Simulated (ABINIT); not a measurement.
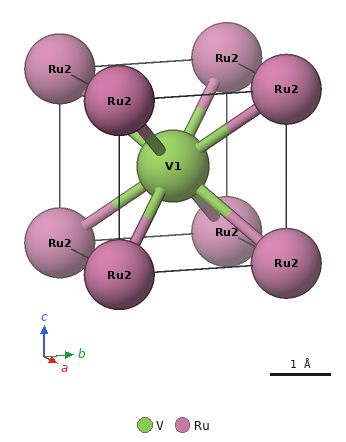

**Figure 1.** The input geometry (ball-and-stick view of the cell of the calculation, seen slightly off an axis; atoms are numbered from 1 in the order of the input). An atom can appear more than once, as a periodic image. Near neighbours in the periodic cell (some may lie outside the picture): V has 8 Ru at 2.59 Å; Ru has 8 V at 2.59 Å.

**VRu: hubbard response calculation (part 1 of 2)**

System: VRu (2 atoms in the cell).
Method: Kohn-Sham DFT of a periodic cell, PBEsol, DFT+U, JTH PAW PBE v2.0, spin-polarised (ABINIT 10.8.3).

The structure derives from an entry of the Crystallography Open Database.

## Input file
```
ndtset 2

pp_dirpath "./"
pseudos "V.GGA_PBE-JTH.xml, Ru.GGA_PBE-JTH.xml"

acell 2.99 2.99 2.99 Angstrom
rprim
     1.0000000000     0.0000000000     0.0000000000
     0.0000000000     1.0000000000     0.0000000000
     0.0000000000     0.0000000000     1.0000000000
ntypat 2
znucl 23 44
natom 2
typat 1 2
xred
            1/2            1/2            1/2
            0.0            0.0            0.0

ecut 353.748021 eV
pawecutdg 26.0
pawxcdev 0

kptopt 2
ngkpt 4 4 4
nshiftk 1
shiftk 0.0 0.0 0.0

ixc -116133

nband 20
occopt 3
tsmear 0.2 eV

nsppol 2
spinat
     0.0000000000     0.0000000000     2.0000000000
     0.0000000000     0.0000000000    -1.0000000000
nsym 1

usepawu 1
lpawu 2 -1
upawu 0.0 0.0 eV
jpawu 0.0 0.0 eV
dmatpuopt 3

nstep 120
tolvrs 1.0e-9

prteig 0
prtebands 0
prtden 0
prtwf 0

irdwfk 1
macro_uj 1
pawujat 1
pawujv1 -0.1 eV
pawujv2 0.1 eV
```

## File gs.abi
```
pp_dirpath "./"
pseudos "V.GGA_PBE-JTH.xml, Ru.GGA_PBE-JTH.xml"

acell 2.99 2.99 2.99 Angstrom
rprim
     1.0000000000     0.0000000000     0.0000000000
     0.0000000000     1.0000000000     0.0000000000
     0.0000000000     0.0000000000     1.0000000000
ntypat 2
znucl 23 44
natom 2
typat 1 2
xred
            1/2            1/2            1/2
            0.0            0.0            0.0

ecut 353.748021 eV
pawecutdg 26.0
pawxcdev 0

kptopt 2
ngkpt 4 4 4
nshiftk 1
shiftk 0.0 0.0 0.0

ixc -116133

nband 20
occopt 3
tsmear 0.2 eV

nsppol 2
spinat
     0.0000000000     0.0000000000     2.0000000000
     0.0000000000     0.0000000000    -1.0000000000
nsym 1

usepawu 1
lpawu 2 -1
upawu 0.0 0.0 eV
jpawu 0.0 0.0 eV
dmatpuopt 3

nstep 120
tolvrs 1.0e-9

prteig 0
prtebands 0
prtden 0
```

Run on 1 thread of Arm Neoverse V1, 24 GiB of memory available, shared host.

Launch command:
```bash
abinit gs.abi > log 2>&1
ln -s gso_WFK runi_DS1_WFK
ln -s gso_WFK runi_DS2_WFK
abinit run.abi > log 2>&1
lruj runo_DS1_LRUJ.nc runo_DS2_LRUJ.nc > lruj.log 2>&1
```

## Output
```
.Version 10.8.3 of ABINIT
 DATASET    1 : space group P1 (#  1); Bravais aP (primitive triclinic)
================================================================================
 Values of the parameters that define the memory need for DATASET  1.
     intxc =       0    ionmov =       0      iscf =      17    lmnmax =      18
     lnmax =       6     mgfft =      20  mpssoang =       3    mqgrid =    3001
     natom =       2  nloc_mem =       2    nspden =       2   nspinor =       1
    nsppol =       2      nsym =       1    n1xccc =       1    ntypat =       2
    occopt =       3   xclevel =       2
       mpw =         413          nfft =        8000          nkpt =          36
 PAW method is used; the additional fine FFT grid is defined by:
   mgfftf=        27    nfftf =     19683
================================================================================
================================================================================

 DATASET    2 : space group P1 (#  1); Bravais aP (primitive triclinic)
================================================================================
 Values of the parameters that define the memory need for DATASET  2.
     intxc =       0    ionmov =       0      iscf =      17    lmnmax =      18
     lnmax =       6     mgfft =      20  mpssoang =       3    mqgrid =    3001
     natom =       2  nloc_mem =       2    nspden =       2   nspinor =       1
    nsppol =       2      nsym =       1    n1xccc =       1    ntypat =       2
    occopt =       3   xclevel =       2
       mpw =         413          nfft =        8000          nkpt =          36
 PAW method is used; the additional fine FFT grid is defined by:
   mgfftf=        27    nfftf =     19683
================================================================================
================================================================================

--------------------------------------------------------------------------------
------------- Echo of variables that govern the present computation ------------
--------------------------------------------------------------------------------
 -outvars: echo values of preprocessed input variables --------
            acell      5.6502811165E+00  5.6502811165E+00  5.6502811165E+00 Bohr
              amu      5.09415000E+01  1.01070000E+02
         atvshift1      -0.00367   -0.00367   -0.00367   -0.00367   -0.00367
                        -0.00367   -0.00367   -0.00367   -0.00367   -0.00367
                         0.00000    0.00000    0.00000    0.00000    0.00000
                         0.00000    0.00000    0.00000    0.00000    0.00000
         atvshift2       0.00367    0.00367    0.00367    0.00367    0.00367
                         0.00367    0.00367    0.00367    0.00367    0.00367
                         0.00000    0.00000    0.00000    0.00000    0.00000
                         0.00000    0.00000    0.00000    0.00000    0.00000
           diemix      4.50000000E-01
        dmatpuopt           3
             ecut      1.30000000E+01 Hartree
           irdwfk           1
              ixc     -116133
           jdtset        1    2
           kptopt           2
         kptrlatt        4    0    0      0    4    0      0    0    4
          kptrlen      2.26011245E+01
            lpawu           2      -1
         macro_uj        1
            natom           2
            nband          20
        natvshift        5
           ndtset           2
            ngfft          20      20      20
          ngfftdg          27      27      27
             nkpt          36
           nspden           2
           nsppol           2
            nstep         120
             nsym           1
           ntypat           2
           occopt           3
        pawecutdg      2.60000000E+01 Hartree
           pawujv1    -3.6749322176E-03 Hartree
           pawujv2     3.6749322176E-03 Hartree
         pawxcdev           0
           prtden           0
        prtebands           0
           prteig           0
            prtwf           0
          spgroup           1
           spinat      0.0000000000E+00  0.0000000000E+00  2.0000000000E+00
                       0.0000000000E+00  0.0000000000E+00 -1.0000000000E+00
           tolvrs      1.00000000E-09
           tsmear      7.34986444E-03 Hartree
            typat      1  2
          usepawu           1
           useylm           1
           xangst      1.4950000000E+00  1.4950000000E+00  1.4950000000E+00
                       0.0000000000E+00  0.0000000000E+00  0.0000000000E+00
            xcart      2.8251405582E+00  2.8251405582E+00  2.8251405582E+00
                       0.0000000000E+00  0.0000000000E+00  0.0000000000E+00
             xred      5.0000000000E-01  5.0000000000E-01  5.0000000000E-01
                       0.0000000000E+00  0.0000000000E+00  0.0000000000E+00
            znucl       23.00000   44.00000

================================================================================

 chkinp: Checking input parameters for consistency, jdtset=   1.

 chkinp: Checking input parameters for consistency, jdtset=   2.

================================================================================
== DATASET  1 ==================================================================

--- !DatasetInfo
iteration_state: {dtset: 1, }
dimensions: {natom: 2, nkpt: 36, mband: 20, nsppol: 2, nspinor: 1, nspden: 2, mpw: 413, }
cutoff_energies: {ecut:  13.0, pawecutdg:  26.0, }
electrons: {nelect:   2.90000000E+01, charge:   0.00000000E+00, occopt:   3.00000000E+00, tsmear:   7.34986444E-03, }
meta: {optdriver: 0, ionmov: 0, optcell: 0, iscf: 17, paral_kgb: 0, }
...

 Real(R)+Recip(G) space primitive vectors, cartesian coordinates (Bohr,Bohr^-1):
 R(1)=  5.6502811  0.0000000  0.0000000  G(1)=  0.1769823  0.0000000  0.0000000
 R(2)=  0.0000000  5.6502811  0.0000000  G(2)=  0.0000000  0.1769823  0.0000000
 R(3)=  0.0000000  0.0000000  5.6502811  G(3)=  0.0000000  0.0000000  0.1769823
 Unit cell volume ucvol=  1.8038905E+02 bohr^3
 Angles (23,13,12)=  9.00000000E+01  9.00000000E+01  9.00000000E+01 degrees

 Coarse grid specifications (used for wave-functions):

 getcut: wavevector=  0.0000  0.0000  0.0000  ngfft=  20  20  20
         ecut(hartree)=     13.000   => boxcut(ratio)=   2.18084

 Fine grid specifications (used for densities):

 getcut: wavevector=  0.0000  0.0000  0.0000  ngfft=  27  27  27
         ecut(hartree)=     26.000   => boxcut(ratio)=   2.00471

--- Pseudopotential description ------------------------------------------------
- pspini: atom type   1  psp file is ./V.GGA_PBE-JTH.xml
 Pseudopotential format is: paw10
 basis_size (lnmax)=  6 (lmn_size= 18), orbitals=   0   0   1   1   2   2
 Spheres core radius: rc_sph= 2.21062609
 Shapefunction is BESSEL type: shapef(r,l)=aa(1,l)*jl(q(1,l)*r)+aa(2,l)*jl(q(2,l)*r)
 Radius for shape functions =  2.01138968
 Compensation charge density is not taken into account in XC energy/potential

- pspini: atom type   2  psp file is ./Ru.GGA_PBE-JTH.xml
 Pseudopotential format is: paw10
 basis_size (lnmax)=  6 (lmn_size= 18), orbitals=   0   0   1   1   2   2
 Spheres core radius: rc_sph= 2.21046734
 Shapefunction is SIN type: shapef(r)=[sin(pi*r/rshp)/(pi*r/rshp)]**2
 Radius for shape functions =  2.00219127
 Compensation charge density is not taken into account in XC energy/potential

   1.57756632E+03                                ecore*ucvol(ha*bohr**3)
--------------------------------------------------------------------------------

-inwffil : will read wavefunctions from disk file runi_DS1_WFK

 ******************************************
 DFT+U Method used: FLL
 ******************************************

================================================================================

--- !BeginCycle
iteration_state: {dtset: 1, }
solver: {iscf: 17, nstep: 120, nline: 4, wfoptalg: 10, }
tolerances: {tolvrs: 1.00E-09, }
...

     iter   Etot(hartree)      deltaE(h)  residm     nres2   difmagsph maxmagsph
 ETOT  1  -167.72835531243    -1.677E+02 1.128E-07 4.157E-02 2.711E-06 2.711E-06
 ETOT  2  -167.72882125324    -4.659E-04 6.476E-07 2.677E-01 8.880E-08 2.633E-06
 ETOT  3  -167.72824394302     5.773E-04 1.155E-04 3.542E-04 2.472E-06 5.105E-06
 ETOT  4  -167.72826183651    -1.789E-05 3.819E-07 2.033E-04 1.682E-06 3.423E-06
 ETOT  5  -167.72826108026     7.563E-07 6.716E-08 6.018E-05 8.838E-08 3.335E-06
 ETOT  6  -167.72826096287     1.174E-07 2.383E-08 6.695E-07 3.117E-07 3.227E-06
 ETOT  7  -167.72826096829    -5.418E-09 1.910E-10 5.123E-07 3.693E-07 2.857E-06
 ETOT  8  -167.72826096908    -7.915E-10 1.279E-10 3.232E-07 6.485E-07 2.209E-06
 ETOT  9  -167.72826096842     6.600E-10 4.934E-11 3.463E-08 5.626E-08 2.152E-06
 ETOT 10  -167.72826096833     9.385E-11 2.810E-11 9.244E-10 4.016E-07 1.751E-06

 At SCF step   10       nres2   =  9.24E-10 < tolvrs=  1.00E-09 =>converged.

 Cartesian components of stress tensor (hartree/bohr^3)
  sigma(1 1)=  1.12126523E-04  sigma(3 2)=  9.06700172E-11
  sigma(2 2)=  1.12127269E-04  sigma(3 1)= -1.14021731E-10
  sigma(3 3)=  1.12126639E-04  sigma(2 1)=  1.54260678E-10

--- !ResultsGS
iteration_state: {dtset: 1, }
comment   : Summary of ground state results
lattice_vectors:
- [  5.6502811,   0.0000000,   0.0000000, ]
- [  0.0000000,   5.6502811,   0.0000000, ]
- [  0.0000000,   0.0000000,   5.6502811, ]
lattice_lengths: [   5.65028,    5.65028,    5.65028, ]
lattice_angles: [ 90.000,  90.000,  90.000, ] # degrees, (23, 13, 12)
lattice_volume:   1.8038905E+02
convergence: {deltae:  9.385E-11, res2:  9.244E-10, residm:  2.810E-11, diffor: null, }
etotal    :  -1.67728261E+02
entropy   :   0.00000000E+00
fermie    :   4.79550115E-01
cartesian_stress_tensor: # hartree/bohr^3
- [  1.12126523E-04,   1.54260678E-10,  -1.14021731E-10, ]
- [  1.54260678E-10,   1.12127269E-04,   9.06700172E-11, ]
- [ -1.14021731E-10,   9.06700172E-11,   1.12126639E-04, ]
pressure_GPa:  -3.2989E+00
xred      :
- [  5.0000E-01,   5.0000E-01,   5.0000E-01,  V]
- [  0.0000E+00,   0.0000E+00,   0.0000E+00, Ru]
cartesian_forces: # hartree/bohr
- [  6.53509500E-10,  -2.29522581E-09,   9.17029472E-09, ]
- [ -6.53509500E-10,   2.29522581E-09,  -9.17029472E-09, ]
force_length_stats: {min:   9.47572907E-09, max:   9.47572907E-09, mean:   9.47572907E-09, }
...

 Integrated electronic and magnetization densities in atomic spheres:
 ------------------------------------------------------------------------------------------------------------
 Radius=ratsph(iatom), smearing ratsm=  0.0000. Diff(up-dn)=approximate z local magnetic moment.
    Atom    Radius    up_density   dn_density  Total(up+dn)  Diff(up-dn)
    1  V   2.21063     5.619220     5.619222     11.238442    -0.000002
    2 Ru   2.21047     6.876410     6.876409     13.752819     0.000000
 ------------------------------------------------------------------------------------------------------------
  Sum:                12.495630    12.495631     24.991261    -0.000001
 Total magnetization (from the atomic spheres):               -0.000001
 Total magnetization (exact up - dn):                         -0.000002

 ---------- DFT+U DATA ---------------------------------------------------

 ====== For Atom     1, occupations for correlated orbitals. lpawu =   2

 Atom   1. Occ. for lpawu and for spin  1 =   1.37076
 Atom   1. Occ. for lpawu and for spin  2 =   1.37076
 => On atom   1,  local Mag. for lpawu is        0.000002

 == Occupation matrix for correlated orbitals:

 Occupation matrix for spin  1
     0.30882   -0.00000   -0.00000   -0.00000    0.00000
    -0.00000    0.30882    0.00000   -0.00000   -0.00000
    -0.00000    0.00000    0.22214   -0.00000    0.00000
    -0.00000   -0.00000   -0.00000    0.30882   -0.00000
     0.00000   -0.00000    0.00000   -0.00000    0.22214

 Occupation matrix for spin  2
     0.30882    0.00000    0.00000    0.00000    0.00000
     0.00000    0.30882   -0.00000    0.00000    0.00000
     0.00000   -0.00000    0.22214    0.00000   -0.00000
     0.00000    0.00000    0.00000    0.30882    0.00000
     0.00000    0.00000   -0.00000    0.00000    0.22214

 ---------- calculate U, (J) start ----------

 All pawujat  ok and equal to   1
 macro_uj=1 and nspden=2: standard determination of Hubbard U-parameter

*********************************************************************
************************  Linear Response U  ************************

 Info printed for perturbed atom:    1

  Perturbations           Occupations
 --------------- -----------------------------
    alpha [eV]     Unscreened      Screened
 --------------- -----------------------------
   0.0000000000   2.7306303767   2.7306303767
  -0.1000000000   2.7586308985   2.7415128373

                    Scalar response functions:
                    Chi0 [eV^-1]:     -0.62223
                    Chi [eV^-1]:      -0.10882

 The scalar U from the two-point regression scheme is   7.58199 eV.
*********************************************************************
*********************************************************************
Note: For more reliable linear regressions of the response
matrices, it is advised that you have more than two points.
See the LRUJ protocol for more information.

 URES      ii    nat       r_max    U(J)[eV]   U_ASA[eV]   U_inf[eV]
 URES       1      1     0.00000     1.89550     1.49833     1.23662
 URES       2      8     9.78660     6.64594     5.25342     4.33580
 URES       3     27     9.78660     7.30153     5.77164     4.76351
 URES       4     64    19.57310     7.46354     5.89971     4.86921
 URES       5    125    19.57310     7.52133     5.94539     4.90691
 URES       6    216    29.35970     7.54688     5.96559     4.92358

 ---------- calculate U, (J) end --------------

================================================================================

 ----iterations are completed or convergence reached----
```

Timing: the ABINIT run behind this (2 atoms in its input) took 1.8 min (wall time) on one thread of Arm Neoverse V1. The machine was shared, so the time is rough.
